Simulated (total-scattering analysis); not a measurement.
# Picking out the neighbours of Cl in liquid KCl

512 atoms of liquid KCl at 1610 K were simulated by classical molecular dynamics, Lennard-Jones and Coulomb ion parameters for SPC/E (Joung and Cheatham, J. Phys. Chem. B 112, 9020 (2008)), full charges. The density is 1.11 g/cm³. All curves are averages over 5.2 ps. F(Q) was worked out twice from the same atoms, with all Cl as ³⁵Cl and as ³⁷Cl.

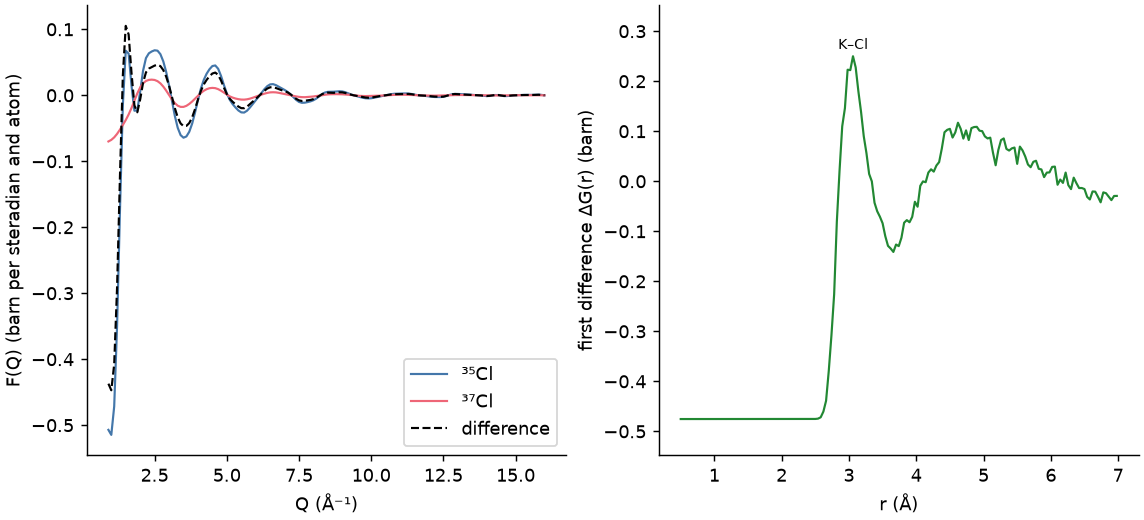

³⁵Cl scatters neutrons with a length of 11.70 fm, ³⁷Cl with 3.08 fm. All other atoms scatter as before, so in the difference of the two F(Q) every pair without Cl cancels. What is left weighs Cl–Cl with 67 % and K–Cl with 33 %. The right panel shows the same difference by distance, taken straight from the pair functions: a peak at 3.06 Å for K–Cl.

The run (LAMMPS, dynamics of 29031 steps in all, KCl, 512 atoms) took 54 s on 1 thread of Arm Neoverse V1, shared host.
